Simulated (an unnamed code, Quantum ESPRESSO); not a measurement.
# Screening and band shifts of honeycomb PbTe, 1 layer, part 6 of 6

Aim: how honeycomb PbTe, 1 layer screens a field along its normal, and what the field does to its bands.

Quantum ESPRESSO 7.5; plane-wave DFT, vdW-DF-cx, GBRV ultrasoft pseudopotentials made under PBE; geometry and cross-check by the unnamed code with PAW datasets.

So far. Step 14 (Valence density): The density integrates to 20.000 electrons, as the 20 of the input ask. Step 19 (Cross-check with the unnamed code: field 0.1 V/Å): At 0.1 V/Å the unnamed code's dipole is 0.1652 e Å against 0.1645 from pw.x, under another functional.

## (22) SCF with pw.x, with K_POINTS = [4, 4, 1] and conv_thr = 0.0001

A sensitivity test on the input.

Level of this step: plane-wave DFT, vdW-DF-cx, GBRV ultrasoft pseudopotentials made under PBE (Quantum ESPRESSO 7.5). input_dft overrides the functional of the files.

f1.w0.in

```
&control
  prefix = 'f1.w0'
  outdir = './out'
  pseudo_dir = './pseudo'
  calculation = 'scf'
  tprnfor = .true.
  tefield = .true.
  dipfield = .true.
/
&system
  ibrav = 0
  nat = 2
  ntyp = 2
  ecutwfc = 40
  ecutrho = 200
  input_dft = 'vdw-df-cx'
  occupations = 'smearing'
  smearing = 'fd'
  degauss = 0.004
  edir = 3
  emaxpos = 0.97
  eopreg = 0.04
  eamp = 0.00194469
/
&electrons
  conv_thr = 0.0001
  mixing_beta = 0.4
  electron_maxstep = 120
  mixing_mode = 'plain'
/
ATOMIC_SPECIES
  Te  127.6000  te_pbe_v1.uspp.F.UPF
  Pb  207.2000  pb_pbe_v1.uspp.F.UPF
CELL_PARAMETERS angstrom
  4.33985851211614 0.00000000000000 0.00000000000000
  -2.16992925605807 3.75842772032271 -0.00000000000000
  0.00000000000000 0.00000000000000 18.70000000000000
ATOMIC_POSITIONS crystal
  Te  0.666666666667 0.333333333333 0.455019670102
  Pb  0.333333333333 0.666666666667 0.544980329898
K_POINTS automatic
  4 4 1 0 0 0
```

The run is started by

```console
$ OMP_NUM_THREADS=1 mpirun -n 4 pw.x -nk 1 -in f1.w0.in > f1.w0.out
```

Log:

```text
[banner, memory and clock lines left out]
Program PWSCF v.7.5 starts
[citation notice left out]

[...]
bravais-lattice index     =            0
     lattice parameter (alat)  =       8.2011  a.u.
     unit-cell volume          =    2058.3536 (a.u.)^3
     number of atoms/cell      =            2
     number of atomic types    =            2
     number of electrons       =        20.00
     number of Kohn-Sham states=           14
     kinetic-energy cutoff     =      40.0000  Ry
     charge density cutoff     =     200.0000  Ry
     scf convergence threshold =      1.0E-04
     mixing beta               =       0.4000
     number of iterations used =            8  plain     mixing
     Exchange-correlation= VDW-DF-CX
                           (   1   4  27   0   1   0   0)

[...]
PseudoPot. # 1 for Te read from file:
     ./pseudo/te_pbe_v1.uspp.F.UPF
     Pseudo is Ultrasoft + core correction, Zval =  6.0
     Generated by new atomic code, or converted to UPF format
     Using radial grid of  891 points,  5 beta functions with:
                l(1) =   0
                l(2) =   0
                l(3) =   1
                l(4) =   1
                l(5) =   2
     Q(r) pseudized with  6 coefficients,  rinner =    1.800   1.800   1.800
                                                       1.800   1.800

     PseudoPot. # 2 for Pb read from file:
     ./pseudo/pb_pbe_v1.uspp.F.UPF
     Pseudo is Ultrasoft + core correction, Zval = 14.0
     Generated by new atomic code, or converted to UPF format
     Using radial grid of  899 points,  6 beta functions with:
                l(1) =   0
                l(2) =   0
                l(3) =   1
                l(4) =   1
                l(5) =   2
                l(6) =   2
     Q(r) pseudized with  6 coefficients,  rinner =    1.000   1.000   1.000
                                                       1.000   1.000

     atomic species   valence    mass     pseudopotential
     Te                6.00   127.60000     Te( 1.00)
     Pb               14.00   207.20000     Pb( 1.00)

     No symmetry found

[...]
number of k points=    10  Fermi-Dirac smearing, width (Ry)=  0.0040
[...]
Dense  grid:    98367 G-vectors     FFT dimensions: (  40,  40, 160)

     Smooth grid:    70523 G-vectors     FFT dimensions: (  36,  36, 144)

     Check: negative core charge=   -0.000003

     Initial potential from superposition of free atoms

     starting charge      19.9974, renormalised to      20.0000

     negative rho (up, down):  1.770E-02 0.000E+00

     %%%%%%%%%%%%%%%%%%%%%%%%%%%%%%%%%%%%%%%%%%%%%%%%%%%%%%%%%%%%%%%%%%%%%%%%
     %                                                                      %
     % You are using vdW-DF, which was implemented by the Thonhauser group. %
     % possible and the two reviews that describe the various versions:     %
     %                                                                      %
     %                                                                      %
     % If you are calculating stress with vdW-DF, please also cite:         %
     %                                                                      %
     %                                                                      %
     %%%%%%%%%%%%%%%%%%%%%%%%%%%%%%%%%%%%%%%%%%%%%%%%%%%%%%%%%%%%%%%%%%%%%%%%

     %%%%%%%%%%%%%%%%%%%%%%%%%%%%%%%%%%%%%%%%%%%%%%%%%%%%%%%%%%%%%%%%%%%%%%%%
     %                                                                      %
     %  vdW-DF NEWS:                                                        %
     %                                                                      %
     %  * vdW-DF3 is now available. DOI: 10.1021/acs.jctc.0c00471           %
     %    use with input_dft = 'vdW-DF3-opt1' or 'vdW-DF3-opt2'             %
     %                                                                      %
     %  * Unscreened and range-separated hybrid vdW-DF-cx functionals       %
     %    DOI: 10.1063/1.4986522 and 10.1088/1361-648X/ac2ad2               %
     %    use with input_dft = 'vdW-DF-cx0'    and 'vdW-DF-ahcx'            %
     %  * Unscreened and range-separated hybrid vdW-DF2-b86r functionals    %
     %    DOI: 10.1063/1.4986522 and DOI: 10.1103/PhysRevX.12.041003        %
     %    use with input_dft = 'vdW-DF2-br0' and 'vdW-DF2-ahbr'             %
     %                                                                      %
     %%%%%%%%%%%%%%%%%%%%%%%%%%%%%%%%%%%%%%%%%%%%%%%%%%%%%%%%%%%%%%%%%%%%%%%%

     Adding external electric field

     Computed dipole along edir(3) :
        Dipole                0.0018 Ry au,          0.0045 Debye
        Dipole field          0.0000 Ry au,

        E field amplitude [Ha a.u.]:  1.9447E-03
        Potential amp.        0.1312 Ry
        Total length         33.9244 bohr

     Starting wfcs are   13 randomized atomic wfcs +    1 random wfcs

     Self-consistent Calculation

     iteration #  1     ecut=    40.00 Ry     beta= 0.40
     Davidson diagonalization with overlap
     ethr =  1.00E-02,  avg # of iterations =  7.5

     Threshold (ethr) on eigenvalues was too large:
     Diagonalizing with lowered threshold

     Davidson diagonalization with overlap
     ethr =  8.05E-04,  avg # of iterations =  1.3

     negative rho (up, down):  1.752E-02 0.000E+00

     Adding external electric field

     Computed dipole along edir(3) :
        Dipole                0.8392 Ry au,          2.1329 Debye
        Dipole field          0.0051 Ry au,

        E field amplitude [Ha a.u.]:  1.9447E-03
        Potential amp.       -0.2156 Ry
        Total length         33.9244 bohr

     total energy              =    -190.14342948 Ry
     estimated scf accuracy    <       0.16059057 Ry

     iteration #  2     ecut=    40.00 Ry     beta= 0.40
[...]
negative rho (up, down):  1.779E-02 0.000E+00

[...]
Dipole                0.2183 Ry au,          0.5549 Debye
[...]
E field amplitude [Ha a.u.]:  1.9447E-03
[...]
total energy              =    -190.11920563 Ry
     estimated scf accuracy    <       0.80062939 Ry

     iteration #  3     ecut=    40.00 Ry     beta= 0.40
[...]
negative rho (up, down):  1.817E-02 0.000E+00

[...]
Dipole                0.3216 Ry au,          0.8175 Debye
[...]
E field amplitude [Ha a.u.]:  1.9447E-03
[...]
total energy              =    -190.20810255 Ry
     estimated scf accuracy    <       0.00983861 Ry

     iteration #  4     ecut=    40.00 Ry     beta= 0.40
[...]
negative rho (up, down):  1.826E-02 0.000E+00

[...]
Dipole                0.3096 Ry au,          0.7869 Debye
[...]
E field amplitude [Ha a.u.]:  1.9447E-03
[...]
total energy              =    -190.20961998 Ry
     estimated scf accuracy    <       0.00093749 Ry

     iteration #  5     ecut=    40.00 Ry     beta= 0.40
[...]
negative rho (up, down):  1.848E-02 0.000E+00

[...]
Dipole                0.3207 Ry au,          0.8151 Debye
[...]
E field amplitude [Ha a.u.]:  1.9447E-03
[...]
total energy              =    -190.21008623 Ry
     estimated scf accuracy    <       0.00018891 Ry

     iteration #  6     ecut=    40.00 Ry     beta= 0.40
[...]
negative rho (up, down):  1.898E-02 0.000E+00

[...]
Dipole                0.3229 Ry au,          0.8207 Debye
[...]
E field amplitude [Ha a.u.]:  1.9447E-03
[...]
End of self-consistent calculation

          k = 0.0000 0.0000 0.0000 (  8849 PWs)   bands (ev):

   -18.6165 -18.6164 -18.5714 -18.5714 -18.5709 -13.3910  -8.9418  -2.6625
    -2.4006  -2.4006  -0.8344   1.2096   1.2096   1.3883

          k = 0.0000 0.2887 0.0000 (  8776 PWs)   bands (ev):

   -18.6330 -18.6023 -18.5815 -18.5697 -18.5584 -12.9057  -9.1738  -4.2314
    -3.0111  -2.6843  -0.5195   1.1292   1.5900   2.0929

[...]
the Fermi energy is    -1.5986 ev

!    total energy              =    -190.21014004 Ry
     estimated scf accuracy    <       0.00003892 Ry
     smearing contrib. (-TS)   =      -0.00000001 Ry
     internal energy E=F+TS    =    -190.21014002 Ry

     The total energy is F=E-TS. E is the sum of the following terms:
     one-electron contribution =    -395.08335608 Ry
     hartree contribution      =     202.89447084 Ry
     xc contribution           =     -77.25051886 Ry
     ewald contribution        =      79.22988341 Ry
     electric field correction =      -0.00061934 Ry

     convergence has been achieved in   6 iterations

     negative rho (up, down):  1.898E-02 0.000E+00

     Forces acting on atoms (cartesian axes, Ry/au):

     atom    1 type  1   force =    -0.00000221   -0.00005134    0.00300231
     atom    2 type  2   force =     0.00000221    0.00005134   -0.00300231

     Total force =     0.004247     Total SCF correction =     0.020483
     SCF correction compared to forces is large: reduce conv_thr to get better values

[...]
```

The changed values were drawn from a wide range, not chosen for quality; the comparison shows what they did here together.

Beside the run it was changed from:

```
                     quantity   this run  unchanged run  difference
dipole along the normal (e·Å)     0.1709         0.1645      0.0063
             free energy (eV)  -2587.941      -2587.996       0.055
               SCF iterations          6             11
```

The free energy moves by +28 meV an atom.

This run starts from superposed atoms, the unchanged one from a saved density, so their iteration counts don't compare.

The physical values in this table move by up to 3.8 %.

## (23) Ground state, with input_dft = pbe96

One more run, with a changed input.

f1.bad.in

```
&control
  prefix = 'f1.bad'
  outdir = './out'
  pseudo_dir = './pseudo'
  calculation = 'scf'
  tprnfor = .true.
  tefield = .true.
  dipfield = .true.
/
&system
  ibrav = 0
  nat = 2
  ntyp = 2
  ecutwfc = 40
  ecutrho = 200
  input_dft = 'pbe96'
  occupations = 'smearing'
  smearing = 'fd'
  degauss = 0.004
  edir = 3
  emaxpos = 0.97
  eopreg = 0.04
  eamp = 0.00194469
/
&electrons
  conv_thr = 1e-09
  mixing_beta = 0.4
  electron_maxstep = 60
  mixing_mode = 'plain'
/
ATOMIC_SPECIES
  Te  127.6000  te_pbe_v1.uspp.F.UPF
  Pb  207.2000  pb_pbe_v1.uspp.F.UPF
CELL_PARAMETERS angstrom
  4.33985851211614 0.00000000000000 0.00000000000000
  -2.16992925605807 3.75842772032271 -0.00000000000000
  0.00000000000000 0.00000000000000 18.70000000000000
ATOMIC_POSITIONS crystal
  Te  0.666666666667 0.333333333333 0.455019670102
  Pb  0.333333333333 0.666666666667 0.544980329898
K_POINTS automatic
  6 6 1 0 0 0
```

The run is started by

```console
$ OMP_NUM_THREADS=1 mpirun -n 4 pw.x -nk 2 -in f1.bad.in > f1.bad.out
```

Log:

```text
[banner, memory and clock lines left out]
Program PWSCF v.7.5 starts
[citation notice left out]

[...]
bravais-lattice index     =            0
     lattice parameter (alat)  =       8.2011  a.u.
     unit-cell volume          =    2058.3536 (a.u.)^3
     number of atoms/cell      =            2
     number of atomic types    =            2
     number of electrons       =        20.00
     number of Kohn-Sham states=           14
     kinetic-energy cutoff     =      40.0000  Ry
     charge density cutoff     =     200.0000  Ry
     scf convergence threshold =      1.0E-09
     mixing beta               =       0.4000
     number of iterations used =            8  plain     mixing
     Exchange-correlation= PBE96
                           (   0   0   3   4   0   0   0)

[...]
PseudoPot. # 1 for Te read from file:
     ./pseudo/te_pbe_v1.uspp.F.UPF
     Pseudo is Ultrasoft + core correction, Zval =  6.0
     Generated by new atomic code, or converted to UPF format
     Using radial grid of  891 points,  5 beta functions with:
                l(1) =   0
                l(2) =   0
                l(3) =   1
                l(4) =   1
                l(5) =   2
     Q(r) pseudized with  6 coefficients,  rinner =    1.800   1.800   1.800
                                                       1.800   1.800

     PseudoPot. # 2 for Pb read from file:
     ./pseudo/pb_pbe_v1.uspp.F.UPF
     Pseudo is Ultrasoft + core correction, Zval = 14.0
     Generated by new atomic code, or converted to UPF format
     Using radial grid of  899 points,  6 beta functions with:
                l(1) =   0
                l(2) =   0
                l(3) =   1
                l(4) =   1
                l(5) =   2
                l(6) =   2
     Q(r) pseudized with  6 coefficients,  rinner =    1.000   1.000   1.000
                                                       1.000   1.000

     atomic species   valence    mass     pseudopotential
     Te                6.00   127.60000     Te( 1.00)
     Pb               14.00   207.20000     Pb( 1.00)

     No symmetry found

[...]
number of k points=    20  Fermi-Dirac smearing, width (Ry)=  0.0040
[...]
Dense  grid:    98367 G-vectors     FFT dimensions: (  40,  40, 160)

     Smooth grid:    70523 G-vectors     FFT dimensions: (  36,  36, 144)

     Check: negative core charge=   -0.000003

     Initial potential from superposition of free atoms

     starting charge      19.9974, renormalised to      20.0000

     negative rho (up, down):  1.770E-02 0.000E+00

     Adding external electric field

     Computed dipole along edir(3) :
        Dipole                0.0018 Ry au,          0.0045 Debye
        Dipole field          0.0000 Ry au,

        E field amplitude [Ha a.u.]:  1.9447E-03
        Potential amp.        0.1312 Ry
        Total length         33.9244 bohr

     Starting wfcs are   13 randomized atomic wfcs +    1 random wfcs

     Self-consistent Calculation

     iteration #  1     ecut=    40.00 Ry     beta= 0.40
     Davidson diagonalization with overlap
     ethr =  1.00E-02,  avg # of iterations = 10.8

     negative rho (up, down):  9.801E-03 0.000E+00

     Adding external electric field

     Computed dipole along edir(3) :
        Dipole                9.5793 Ry au,         24.3483 Debye
        Dipole field          0.0585 Ry au,

        E field amplitude [Ha a.u.]:  1.9447E-03
        Potential amp.       -3.8360 Ry
        Total length         33.9244 bohr

     total energy              =     -84.21457053 Ry
     estimated scf accuracy    <      52.56076464 Ry

     iteration #  2     ecut=    40.00 Ry     beta= 0.40
[...]
negative rho (up, down):  1.540E-02 0.000E+00

[...]
Dipole                3.5671 Ry au,          9.0668 Debye
[...]
E field amplitude [Ha a.u.]:  1.9447E-03
[...]
total energy              =    -115.65001810 Ry
     estimated scf accuracy    <      27.31609431 Ry

     iteration #  3     ecut=    40.00 Ry     beta= 0.40
[...]
negative rho (up, down):  1.446E-02 0.000E+00

[...]
Dipole                3.9375 Ry au,         10.0081 Debye
[...]
E field amplitude [Ha a.u.]:  1.9447E-03
[...]
total energy              =    -116.69322294 Ry
     estimated scf accuracy    <       5.39788787 Ry

     iteration #  4     ecut=    40.00 Ry     beta= 0.40
[...]
negative rho (up, down):  1.391E-02 0.000E+00

[...]
Dipole                2.8426 Ry au,          7.2252 Debye
[...]
E field amplitude [Ha a.u.]:  1.9447E-03
[...]
total energy              =    -115.97065556 Ry
     estimated scf accuracy    <       3.57991532 Ry

     iteration #  5     ecut=    40.00 Ry     beta= 0.40
[...]
negative rho (up, down):  1.329E-02 0.000E+00

[...]
Dipole                2.8120 Ry au,          7.1473 Debye
[...]
E field amplitude [Ha a.u.]:  1.9447E-03
[...]
total energy              =    -115.78470462 Ry
     estimated scf accuracy    <       1.69978777 Ry

     iteration #  6     ecut=    40.00 Ry     beta= 0.40
[...]
negative rho (up, down):  1.241E-02 0.000E+00

[...]
Dipole                1.6655 Ry au,          4.2333 Debye
[...]
E field amplitude [Ha a.u.]:  1.9447E-03
[...]
total energy              =    -115.16018445 Ry
     estimated scf accuracy    <       1.88899960 Ry

[...]
iteration # 34     ecut=    40.00 Ry     beta= 0.40
[...]
negative rho (up, down):  1.094E-02 0.000E+00

[...]
Dipole                0.1711 Ry au,          0.4350 Debye
[...]
E field amplitude [Ha a.u.]:  1.9447E-03
[...]
total energy              =    -114.90241276 Ry
     estimated scf accuracy    <          9.5E-09 Ry

     iteration # 35     ecut=    40.00 Ry     beta= 0.40
[...]
negative rho (up, down):  1.094E-02 0.000E+00

[...]
Dipole                0.1709 Ry au,          0.4343 Debye
[...]
E field amplitude [Ha a.u.]:  1.9447E-03
[...]
total energy              =    -114.90241277 Ry
     estimated scf accuracy    <       0.00000001 Ry

     iteration # 36     ecut=    40.00 Ry     beta= 0.40
[...]
negative rho (up, down):  1.094E-02 0.000E+00

[...]
Dipole                0.1710 Ry au,          0.4347 Debye
[...]
E field amplitude [Ha a.u.]:  1.9447E-03
[...]
total energy              =    -114.90241279 Ry
     estimated scf accuracy    <          5.4E-09 Ry

     iteration # 37     ecut=    40.00 Ry     beta= 0.40
[...]
negative rho (up, down):  1.094E-02 0.000E+00

[...]
Dipole                0.1708 Ry au,          0.4342 Debye
[...]
E field amplitude [Ha a.u.]:  1.9447E-03
[...]
End of self-consistent calculation

          k = 0.0000 0.0000 0.0000 (  8849 PWs)   bands (ev):

    -6.6595  -5.4332  -5.4332  -5.3096  -5.2651  -5.2651  -1.5761   3.1038
     4.2870   4.2870   4.4192   4.4619   5.3717   6.0267

          k = 0.0000 0.1925 0.0000 (  8788 PWs)   bands (ev):

    -6.5070  -5.4025  -5.3992  -5.2964  -5.2664  -5.2169  -1.5394   2.4177
     3.3902   3.8083   4.6998   4.9962   5.6140   6.2921

[...]
the Fermi energy is     4.3610 ev

!    total energy              =    -114.90241279 Ry
     estimated scf accuracy    <          5.2E-10 Ry
     smearing contrib. (-TS)   =      -0.00047051 Ry
     internal energy E=F+TS    =    -114.90194228 Ry

     The total energy is F=E-TS. E is the sum of the following terms:
     one-electron contribution =    -382.76792352 Ry
     hartree contribution      =     189.29297316 Ry
     xc contribution           =      -0.65638904 Ry
     ewald contribution        =      79.22988341 Ry
     electric field correction =      -0.00048628 Ry

     convergence has been achieved in  37 iterations

     negative rho (up, down):  1.094E-02 0.000E+00

     Forces acting on atoms (cartesian axes, Ry/au):

     atom    1 type  1   force =    -0.00000010   -0.00000007   -0.22310979
     atom    2 type  2   force =     0.00000010    0.00000007    0.22310979

     Total force =     0.315525     Total SCF correction =     0.000008

[...]
```

Hardware: 4 MPI ranks.

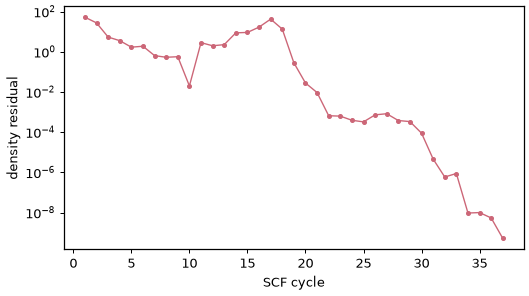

Residual by cycle in this run.

The SCF loop closed, but a setting was changed on purpose, so the numbers serve as a test and not as the result.

The fault put into the input: a functional name that isn't on the program's list (system.input_dft = "pbe96").

Beside the run it was changed from:

| quantity | this run | unchanged run | difference |
| --- | --- | --- | --- |
| dipole along the normal (e·Å) | 0.09040 | 0.1645 | -0.074 |
| free energy (eV) | -1563.327 | -2587.996 | 1025 |
| SCF iterations | 37 | 11 |  |

The free energy moves by +5.1e+05 meV an atom.

This run starts from superposed atoms, the unchanged one from a saved density, so their iteration counts don't compare.

The physical values in this table move by up to 45 %.

## (24) By hand

α = Δp/E = (0.16454 − (0.12406)) e Å / 0.1 V/Å = 0.4047 e Å²/V; times e/(4πε₀) = 14.40 V Å this is 5.828 Å³. With A = 16.311 Å², 4πα/A = 4.490 Å.

## (25) Results

```
polarisability along the normal, a cell    : 5.83 Å³
sheet polarisability 4πα/A                 : 4.49 Å
dipole without a field                     : 0.124 e·Å
Kohn-Sham ionisation potential, upper face : 4.43 eV
gap along the path at 0 V/Å                : 1.57 eV
gap along the path at 0.2 V/Å              : 1.63 eV
gap along the path at -0.2 V/Å             : 1.51 eV
```

In words: The sheet answers a field with a polarisability of 5.83 Å³ a cell, or 4πα/A = 4.49 Å (vdW-DF-cx, GBRV ultrasoft (made under PBE)). In pw.x the dipole follows the field linearly over the range tried. A perfect conductor 4.49 Å thick would screen alike; the outer atoms lie 1.68 Å apart. At 0.1 V/Å the sheet takes 0.449 eV off the potential drop. At 0.2 V/Å the gap along the path goes from 1.57 to 1.63 eV. Quantum ESPRESSO and the unnamed code give 5.833 and 5.820 Å³ for the polarisability (pw.x from 0 and 0.1 V/Å, the unnamed code from ±0.1 V/Å, under PBE), which agree. The ions stay at their zero-field places, so this is the electrons' response alone. Semilocal gaps are too small, and in strong fields empty levels can belong to the vacuum. Spin-orbit coupling is left out; depending on the atoms that carry the levels of interest, it can split and shift them by tenths of an eV to an eV or more.

[Logs are printed without paths, hosts, clocks, repeated set-up lines and the standing remarks that a program may print on its own settings, such as how far it seeks lower states.]

[Hosts, paths, dates, database ids (printed as entryN), source tags and the programs' standing remarks are cut or masked in the printed files.]

[Maps of the electrostatic potential energy from the unnamed code leave out the sawtooth potential of an applied field or a dipole correction, so their vacuum need not be flat; planar profiles and work functions include it.]
